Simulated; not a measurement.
## Single-point calculation of Ta$_{3}$F

The run: single-point calculation of Ta$_{3}$F (slab, 4 atoms in the cell). Method and program: DFT LDA, scalar-relativistic, plane waves, PAW, PAW set soft_1, spin-polarised.

The structure derives from an entry of the Crystallography Open Database. Figures and captions count atoms from 1; the log counts them from 0 in places.

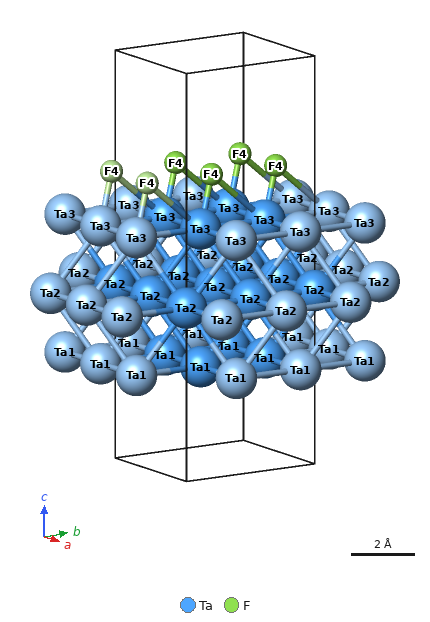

Fig. 1: The structure as given in the input (ball-and-stick view of the 2 × 2 repeat of the cell, with the vacuum cut short, seen slightly off an axis; neighbours outside the cell are drawn fainter; atoms are numbered from 1 in the order of the input). An atom can appear more than once, as a periodic image.

## Results in brief

- outcome: converged
- electrons treated: 46
- free energy: −29842.4179 eV
- work function, top face: 6.04 eV
- work function, bottom face: 5.03 eV
- Fermi energy: 3.171 eV
- gap on the k-point mesh: none (metallic)
- net moment of the cell: 0.00 μB
- integrated absolute moment: 0.00 μB
- work function (upper face): 6.04 eV
- largest force (length of the vector): 3.732 eV/Å
- hardware: 1 thread of Arm Neoverse V1, 24 GiB of memory available, shared host
- wall time: 80 s
- peak memory: 0.56 GiB

## Remarks

The program warns: the PAW datasets were made with another functional; some starting moments were not kept. Spin–orbit coupling is left out, which matters for Ta.

## Input
```yaml
crystal:
  lattice:
    - [2.8170508358, 0.0, 0.0]
    - [-0.9390169453, 2.6559409986, 0.0]
    - [0.0, 0.0, 21.4444204446]
  atoms:
    - { symbol: Ta, position: [0.5, 0.5, 0.1865287062] }
    - { symbol: Ta, position: [0.0, 0.0, 0.2901575819] }
    - { symbol: Ta, position: [0.5, 0.5, 0.393781705] }
    - { symbol: F, position: [0.5, 0.6666666667, 0.4735227268], spin: 1.0 }
basis:
  ecutwfc: 420
kpoints:
  mp_grid: { grid: [10, 10, 1] }
hamiltonian:
  xc: lda
  pseudopotentials: { kind: paw, paw: { folder: soft_1 } }
scf:
  occupations: { method: gaussian, width: 0.1 }
output:
  forces: true
  eigenvalues: true
  populations: true
magnetization:
  spin_polarized: true
efield:
  axis: 3
  dipole_correction: true
  ramp_width: 0.04
```

Launched with:
```bash
dft run input.yaml --threads 1 --pin off --max-ram 3072MiB --backend cpu --events-out ev --progress --plain --runs-dir out
```

## Output
```
Warning: [file] the record states the generating functional pbe (its physics header spells it `PBE`), which answers neither for hamiltonian.xc's functional nor for the lda family's — results may be inconsistent (PPs are generated against a specific XC)
Warning: [file] the record states the generating functional pbe (its physics header spells it `PBE`), which answers neither for hamiltonian.xc's functional nor for the lda family's — results may be inconsistent (PPs are generated against a specific XC)
Engine: dft, aarch64-unknown-linux-gnu
Pseudopotentials: kind: paw
Pseudopotential: Ta, paw, valence charge 13, recommended cutoff 420 eV (normal), [file]
Pseudopotential: F, paw, valence charge 7, recommended cutoff 420 eV (normal), [file]
Functional definition: SPW92
  exchange = slater_x
  correlation = pw_c
Crystal: 4 atoms, lattice volume = 160.445 Å³
Basis set: ecut = 420 eV, 3149 PW (Γ)
Bands: 29, of which v1, the nominal top of the filled ones, is band 23 counted from 1 (22 counted from 0)
Symmetry: 1 space group operations
k-points: 52 of 100 (time reversal used)
Non-local potential: Ta, projectors of the file, l = 0: 3, l = 1: 2, l = 2: 2, l = 3: 1
Non-local potential: F, projectors of the file, l = 0: 2, l = 1: 2, l = 2: 1
PAW form: soft (Blöchl's): semilocal exchange-correlation on the pseudo side does not see the compensation charge
PAW frozen core: Ta, regenerated for the run's functional, and the local potential with it (the file was generated under x = pbe(κ = 0.804, μ = 0.2195149727645171), c = pbe(β = 0.06672455060314922))
PAW frozen core: F, regenerated for the run's functional, and the local potential with it (the file was generated under x = pbe(κ = 0.804, μ = 0.2195149727645171), c = pbe(β = 0.06672455060314922))
PAW one-centre angular grid: Ta, 590 points (default); XC on 64 Gauss nodes
PAW one-centre angular grid: F, 110 points (default); XC on 64 Gauss nodes
Initial density: superposition of atomic densities (neutral atoms: chi_scale 0, normalization atom)
Starting moments: Σ|m| = 1 μB on 1 of 4 sites
Initial wavefunctions: pseudopotential atomic-orbital guess
Functional: x = slater, c = lda
SCF iter   1: F=—  HF=-29843.982328 eV  |F-HF|=—  |Δ(HF+E_count)|=         —  Δρ=3.83e-2 (↑2.99e-2 ↓3.83e-2)  dr2=2.09e1  dr2_m=1.08e0  M=0.009 μB ∫|m|=0.132 μB  β_m=0.30  ethr=3.10e-3  p=0.000 e·Å  D=5.20e-7 V/Å  ΔV_dip=-0.00 eV  dr2_dipole=6.53e-1  V_vac-E_F(+/−)=7.91/7.91 eV  ⟨swp⟩=8.1  Hψ=16017  notcnv=0
Mixer restart at iter 1: flushing history
efield: sawtooth ramp at fractional position 0.8100 (placed from the atoms, in the widest stretch of the axis that holds none; the zero of the levels goes with the place), width 0.0400; the density the first Hamiltonian is built on has a dipole p = 0.000 e·Å; the dipole correction subtracts the counter field D = 5.20e-7 V/Å, which shifts the + side's vacuum level by -0.00 eV against the − side's; the planar-averaged density in the ramp window peaks in size at 1.2e-6 e/Å³
preconditioner: auto → LDOS  [metal: Δε(μ)=0.044 eV  Ē_g=5.843 eV  σ=0.100 eV  W_gap=0.24  n_scr=14 (ndim 8)  ℏωp=13.1 eV  f_vac=0.556  D(μ)=2.08/eV (n_scr^D=10)]
spin=Collinear: LDOS preconditioning applied to the charge; magnetization (m = ρ↑ − ρ↓) channel mixes plain (no charge-response kernel on spin).
SCF iter   2: F=—  HF=-29842.660516 eV  |F-HF|=—  |Δ(HF+E_count)|=    1.32e0  Δρ=2.36e-2 (↑2.25e-2 ↓2.36e-2)  dr2=5.22e0  dr2_m=5.77e-1  M=0.016 μB ∫|m|=0.097 μB  β_m=0.47  ethr=3.10e-3  p=0.007 e·Å  D=7.93e-3 V/Å  ΔV_dip=-0.17 eV  dr2_dipole=2.99e-1  V_vac-E_F(+/−)=6.68/6.85 eV  ⟨swp⟩=2.9  Hψ=5636  notcnv=0  defer=136
density mixer auto → msr1: a metal under ldos (density of states about μ 1.44 of a free-electron gas's, 14 screened modes)
SCF iter   3: F=—  HF=-29842.449128 eV  |F-HF|=—  |Δ(HF+E_count)|=   2.11e-1  Δρ=9.18e-3 (↑9.18e-3 ↓7.78e-3)  dr2=6.10e-1  dr2_m=7.16e-2  M=0.008 μB ∫|m|=0.042 μB  β_m=0.70  ethr=3.10e-3  p=-0.022 e·Å  D=-2.43e-2 V/Å  ΔV_dip=0.52 eV  dr2_dipole=1.55e-3  V_vac-E_F(+/−)=5.73/5.21 eV  ⟨swp⟩=3.0  Hψ=5159  notcnv=0  defer=141
SCF iter   4: F=—  HF=-29842.440286 eV  |F-HF|=—  |Δ(HF+E_count)|=   8.84e-3  Δρ=5.31e-3 (↑5.31e-3 ↓2.22e-3)  dr2=1.29e-1  dr2_m=7.53e-3  M=0.000 μB ∫|m|=0.019 μB  β_m=0.65  ethr=1.33e-3  p=-0.019 e·Å  D=-2.13e-2 V/Å  ΔV_dip=0.46 eV  dr2_dipole=8.56e-3  V_vac-E_F(+/−)=5.97/5.52 eV  ⟨swp⟩=2.5  Hψ=4619  notcnv=0  defer=119
SCF iter   5: F=—  HF=-29842.422815 eV  |F-HF|=—  |Δ(HF+E_count)|=   1.75e-2  Δρ=1.34e-3 (↑1.34e-3 ↓1.10e-3)  dr2=6.24e-2  dr2_m=3.24e-4  M=-0.001 μB ∫|m|=0.007 μB  β_m=0.83  ethr=2.79e-4  p=-0.035 e·Å  D=-3.91e-2 V/Å  ΔV_dip=0.84 eV  dr2_dipole=2.72e-3  V_vac-E_F(+/−)=6.14/5.30 eV  ⟨swp⟩=2.0  Hψ=4101  notcnv=0  defer=119
SCF iter   6: F=—  HF=-29842.417690 eV  |F-HF|=—  |Δ(HF+E_count)|=   5.12e-3  Δρ=2.76e-4 (↑2.76e-4 ↓2.15e-4)  dr2=1.14e-3  dr2_m=5.23e-6  M=-0.001 μB ∫|m|=0.003 μB  β_m=0.82  ethr=1.36e-4  p=-0.040 e·Å  D=-4.48e-2 V/Å  ΔV_dip=0.96 eV  dr2_dipole=1.63e-4  V_vac-E_F(+/−)=6.03/5.07 eV  ⟨swp⟩=1.3  Hψ=3069  notcnv=0  defer=119
SCF iter   7: F=—  HF=-29842.417894 eV  |F-HF|=—  |Δ(HF+E_count)|=   2.04e-4  Δρ=1.34e-4 (↑1.07e-4 ↓1.34e-4)  dr2=4.29e-4  dr2_m=9.23e-7  M=-0.001 μB ∫|m|=0.001 μB  β_m=0.77  ethr=2.48e-6  p=-0.042 e·Å  D=-4.71e-2 V/Å  ΔV_dip=1.01 eV  dr2_dipole=2.26e-7  V_vac-E_F(+/−)=6.03/5.02 eV  ⟨swp⟩=2.8  Hψ=5714  notcnv=0  defer=119
SCF iter   8: F=—  HF=-29842.417865 eV  |F-HF|=—  |Δ(HF+E_count)|=   2.86e-5  Δρ=3.67e-5 (↑3.13e-5 ↓3.67e-5)  dr2=9.87e-6  dr2_m=1.17e-7  M=-0.000 μB ∫|m|=0.000 μB  β_m=0.79  ethr=9.32e-7  p=-0.042 e·Å  D=-4.70e-2 V/Å  ΔV_dip=1.01 eV  dr2_dipole=1.36e-6  V_vac-E_F(+/−)=6.04/5.03 eV  ⟨swp⟩=1.8  Hψ=3240  notcnv=0  defer=119
SCF iter   9: F=—  HF=-29842.417867 eV  |F-HF|=—  |Δ(HF+E_count)|=   1.12e-6  Δρ=1.45e-5 (↑1.45e-5 ↓1.18e-5)  dr2=5.32e-6  dr2_m=1.09e-8  M=-0.000 μB ∫|m|=0.000 μB  β_m=0.79  ethr=2.15e-8  p=-0.042 e·Å  D=-4.70e-2 V/Å  ΔV_dip=1.01 eV  dr2_dipole=4.23e-7  V_vac-E_F(+/−)=6.04/5.03 eV  ⟨swp⟩=2.5  Hψ=4806  notcnv=0  defer=119
SCF iter  10: F=—  HF=-29842.417867 eV  |F-HF|=—  |Δ(HF+E_count)|=   1.50e-8  Δρ=4.30e-6 (↑4.30e-6 ↓3.72e-6)  dr2=5.47e-7  dr2_m=1.72e-9  M=-0.000 μB ∫|m|=0.000 μB  β_m=0.76  ethr=1.16e-8  p=-0.042 e·Å  D=-4.71e-2 V/Å  ΔV_dip=1.01 eV  dr2_dipole=1.23e-8  V_vac-E_F(+/−)=6.04/5.03 eV  ⟨swp⟩=1.4  Hψ=3103  notcnv=0  defer=119
SCF iter  11: F=—  HF=-29842.417867 eV  |F-HF|=—  |Δ(HF+E_count)|=   3.24e-8  Δρ=9.55e-7 (↑9.49e-7 ↓9.55e-7)  dr2=7.83e-9  dr2_m=4.22e-10  M=-0.000 μB ∫|m|=0.000 μB  β_m=0.78  ethr=1.19e-9  p=-0.042 e·Å  D=-4.71e-2 V/Å  ΔV_dip=1.01 eV  dr2_dipole=9.44e-11  V_vac-E_F(+/−)=6.04/5.03 eV  ⟨swp⟩=2.0  Hψ=3844  notcnv=0  defer=119
SCF iter  12: F=—  HF=-29842.417867 eV  |F-HF|=—  |Δ(HF+E_count)|=   4.34e-9  Δρ=3.62e-7 (↑3.62e-7 ↓2.83e-7)  dr2=5.84e-10  dr2_m=5.02e-11  M=-0.000 μB ∫|m|=0.000 μB  β_m=0.79  ethr=1.70e-11  p=-0.042 e·Å  D=-4.71e-2 V/Å  ΔV_dip=1.01 eV  dr2_dipole=2.15e-11  V_vac-E_F(+/−)=6.04/5.03 eV  ⟨swp⟩=10.2  Hψ=13976  notcnv=0
SCF iter  13: F=-29842.417867 eV  HF=-29842.417867 eV  |F-HF|=9.09e-11  |Δ(HF+E_count)|=  2.73e-10  Δρ=1.13e-7 (↑1.13e-7 ↓1.09e-7)  dr2=1.27e-10  dr2_m=8.14e-12  M=-0.000 μB ∫|m|=0.000 μB  ethr=1.27e-12  p=-0.042 e·Å  D=-4.71e-2 V/Å  ΔV_dip=1.01 eV  dr2_dipole=2.77e-11  V_vac-E_F(+/−)=6.04/5.03 eV  ⟨swp⟩=3.0  Hψ=5798  notcnv=0
SCF 1 converged in 13 iterations: F = -29842.417867 eV  dr2 = 1.27e-10
  greatest PAW one-centre occupation: 0.999 electrons in one spin orbital (limit 2), on the Ta atom at site 2 (counted from 0), in its partial waves of l = 0
```

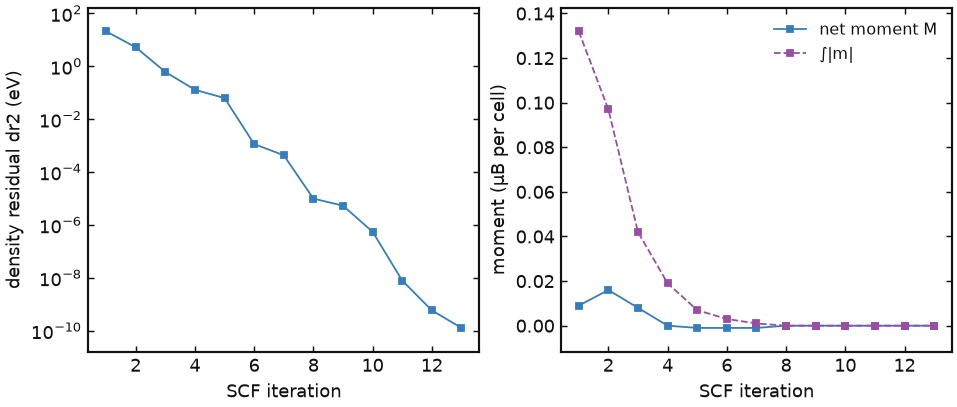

Fig. 2: Convergence of the self-consistent field: density residual dr2 and magnetic moment against the SCF iteration. The residual falls at every step. The net moment stays at 0.0 μB per cell, and ∫|m| falls to zero.

```
WARN: the starting moments were not kept: the SCF closed with an absolute magnetisation of 8.6e-6 μB, where they sum to 1 μB in size (1 site). That is at most 0.1 of that sum. Measured as dr2_m measures the in/out step, that magnetisation stands 5.3e-12 eV from none, at or under the dr2_threshold of 1.0e-7 eV: it is no larger than a step whose dr2_m would equal this threshold. The system may hold no moment; this SCF shows only that its start led to no more than that. To try another start: raise the starting moments (crystal.atoms[].spin, magnetization.per_species, magnetization.initial_magnetization, or on a non-collinear deck that types none of these the spinor_matrix: blocks that start its atoms; where the total moment is fixed, keep their sum and leave initial_magnetization as it is; typed ones take the place of any that the run laid by itself, positive ones on a crystal's lanthanoids without a Hubbard term where scf.initial_density.shell_occupations: [] is typed) or, if the notice of its spin-set hold's release reads "site moments contracting" or "site moments show no strong build", lengthen the hold (scf.mixing.spin_hold: { on: { confirm: 4 } }). Each may lead to a state that holds a moment. A second SCF, from the converged charge density, with the starting moments and any scf.initial_density.shell_occupations laid on it anew, would have followed, and was not run: the deck does not ask for one (magnetization.retry_lost_moments is false, the default). To let it run, set magnetization.retry_lost_moments: true and run the deck again, where that key's refused combinations let it; where memory then withholds it, that run's warning says so.
SCF converged after 13 iterations
Magnetization: -0.0000 μB (23.0000 up, 23.0000 down)
Absolute magnetization: 0.0000 μB (∫|ρ↑−ρ↓|, with the PAW one-centre terms)
Spin contamination: 0.0000 ħ² per cell (⟨S²⟩ above its minimum at these occupations)
Per-site moments (μB) at R_I (Å): [(-2.050768149279601e-6, 1.1359641288399693), (-2.2746316879036567e-6, 1.1359302037903518), (-3.368661325598626e-7, 0.7314798890187375), (-6.135014828105527e-8, 0.7314798890187375)]
Free energy (F): -29842.417867 eV
Harris-Foulkes:  -29842.417867 eV  (|F-HF|=9.09e-11)
Internal energy: -29842.399029 eV  (E = F + TS)
E sigma→0 (E₀):  -29842.408448 eV
Entropy (-TS):   -0.018837 eV (-4.709 meV/atom)
Fermi energy:    3.171038 eV
Dipole field:    D = -0.047135 V/Å  (p = -0.041793 e·Å, saw-weighted, corrected)
Work function:   Φ+ = 6.0371 eV   Φ− = 5.0263 eV
Levels:          The Fermi level and band energies are counted from a zero that moves with the ramp; work functions are not
--- Per-component energies (eV) ---
  E_band       = -991.047335
  E_kinetic    = 1383.508759
  E_local      = -39680.820174  (includes V_loc(G=0)·N_el)
  E_nonlocal   = 72.982764
  E_hartree    = 19215.180221
  E_xc         = -1031.099742
  E_vxc        = -799.913217  (∫ρ·V_xc dr)
  E_paw        = -24365.362491  (= ΣΔE_a)
  E_vpaw       = -396.613064  (= ΣTr[D̂ρ^β])
  E_aug_tail   = 0.001045  (compensation charges beyond the density's cutoff)
  E_efield     = 0.000985  (sawtooth field / dipole correction)
  E_vefield    = -0.554403  (∫n·V_field dr)
  E_ewald      = 14562.319361
  E_core_change = 0.890243  (= ΣΔE_core)
  E_smearing   = -0.018837  (= −TS)
  E_closure    = 0.000000  (closes the sum)
  Σ components = -29842.417867   (vs F -29842.417867, Δ=0.00e0)
--- Forces (eV/Å), atoms counted from 1 ---
  atom   1  Ta     0.03646910     0.04806718     0.10427429
  atom   2  Ta    -0.00175912    -0.21845301    -0.96979097
  atom   3  Ta     0.15842529    -0.66466798    -2.76575706
  atom   4  F     -0.19314501     0.83503953     3.63192243
  max |Σ_I F_I| component: 6.49e-4 eV/Å
--- Band table (eV; the first three rows and the last of 104) ---
  k-point 0 ↑: bands = ["-64.7224", "-64.2028", "-63.7346", "-32.1826", "-31.0469", "-30.8392", "-30.5627", "-30.3115", "-30.1200", "-30.0531", "-29.8031", "-29.7075", "-21.3428", "-4.7580", "-3.6705", "-3.3019", "-2.7127", "-2.2154", "-1.5063", "1.2921", "2.0794", "2.7430", "3.3114", "3.6974", "4.1392", "4.5447", "5.8798", "6.1477", "6.6007"]
  k-point 1 ↑: bands = ["-64.7155", "-64.1957", "-63.7283", "-32.1669", "-31.0527", "-30.8856", "-30.6044", "-30.3946", "-30.1022", "-30.0893", "-29.8670", "-29.7420", "-21.3230", "-4.5546", "-3.5675", "-3.2753", "-2.7032", "-2.0384", "-1.2169", "1.3436", "2.1139", "2.6491", "3.2581", "3.5869", "4.0299", "4.3395", "5.7578", "6.0106", "6.5118"]
  k-point 2 ↑: bands = ["-64.6972", "-64.1770", "-63.7121", "-32.1295", "-31.1731", "-30.9496", "-30.6590", "-30.6134", "-30.1971", "-30.0753", "-30.0504", "-29.7656", "-21.2716", "-4.2468", "-3.6876", "-2.8781", "-2.6927", "-1.4314", "-0.4343", "1.4145", "2.1866", "2.3942", "2.8310", "3.0517", "4.0188", "4.6017", "5.8593", "6.1697", "6.4284"]
  k-point 51 ↓: bands = ["-64.5987", "-64.0787", "-63.6129", "-32.0075", "-31.6565", "-31.3084", "-31.2414", "-30.8142", "-30.7942", "-30.7526", "-30.2658", "-30.0352", "-21.0053", "-4.6228", "-3.9166", "-3.6200", "-1.1093", "-0.6918", "-0.4020", "-0.1943", "1.6997", "1.9505", "4.4987", "5.0323", "5.6436", "6.3696", "7.0677", "8.2474", "9.4862"]
--- Löwdin populations: 4 sites ---
  site symbol       q [e]    m [muB]
     0     Ta     12.9686    -0.0000
     1     Ta     12.9475    -0.0000
     2     Ta     12.5281    -0.0000
     3      F      7.3017    -0.0000
  spilling = 0.005524 (of n_electrons = 46.000000)
```

## File populations.tsv
```
# site	symbol	l	j	q_up	q_dn
# orbitals = lowdin
# n_electrons = 46.000000
# spilling = 0.005524
0	Ta	0_5S	-	0.973229	0.973229
0	Ta	0_6S	-	0.473932	0.473932
0	Ta	1_5P	-	2.986565	2.986565
0	Ta	2_5D	-	2.050577	2.050580
1	Ta	0_5S	-	0.963172	0.963172
1	Ta	0_6S	-	0.419115	0.419115
1	Ta	1_5P	-	2.986855	2.986855
1	Ta	2_5D	-	2.104590	2.104593
2	Ta	0_5S	-	0.970651	0.970651
2	Ta	0_6S	-	0.387098	0.387098
2	Ta	1_5P	-	2.988071	2.988071
2	Ta	2_5D	-	1.918229	1.918231
3	F	0_2S	-	0.938887	0.938887
3	F	1_2P	-	2.711974	2.711974
```

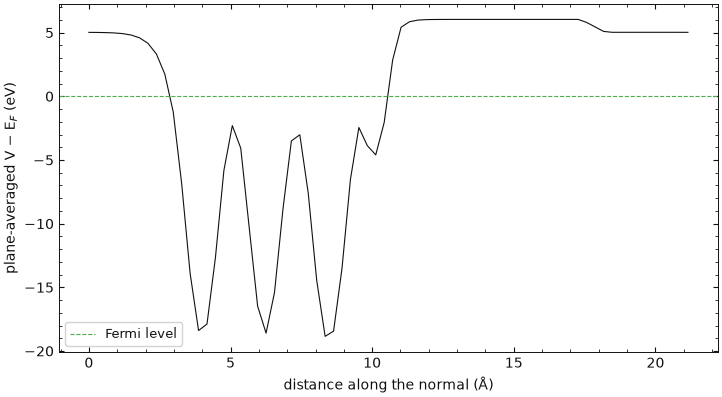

Fig. 3: Plane average of the electrostatic potential energy of an electron across the cell, from the Fermi level. The vacuum level lies 6.04 eV above the Fermi level on the upper side and 5.03 eV on the lower.

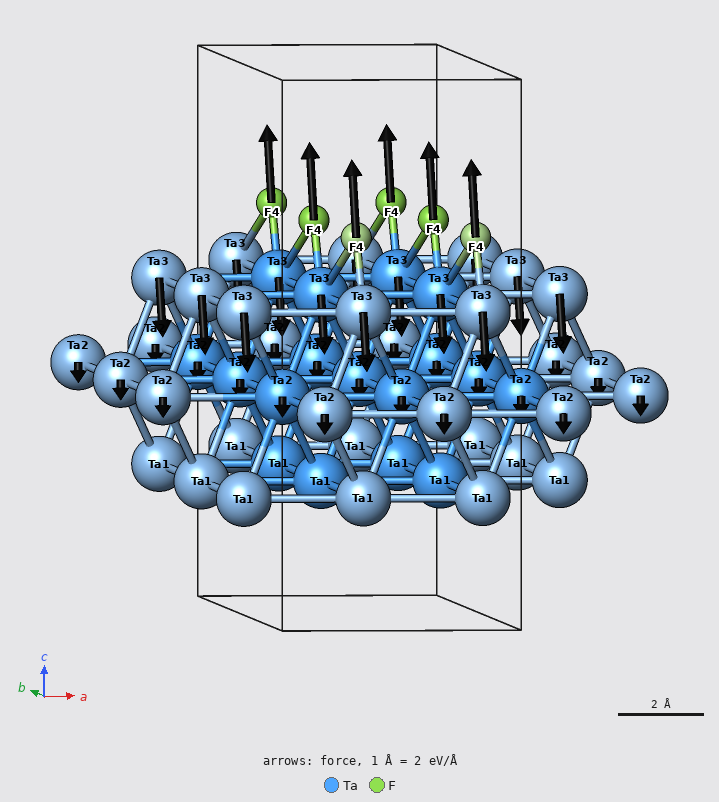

Fig. 4: Forces on the atoms as black arrows (ball-and-stick view of the 2 × 2 repeat of the cell, with the vacuum cut short, seen slightly off an axis; neighbours outside the cell are drawn fainter; atoms are numbered from 1 in the order of the input); the smallest are left out. The largest act on F4 (3.73 eV/Å); Ta3 (2.85 eV/Å). The geometry is not a stationary point of this energy.
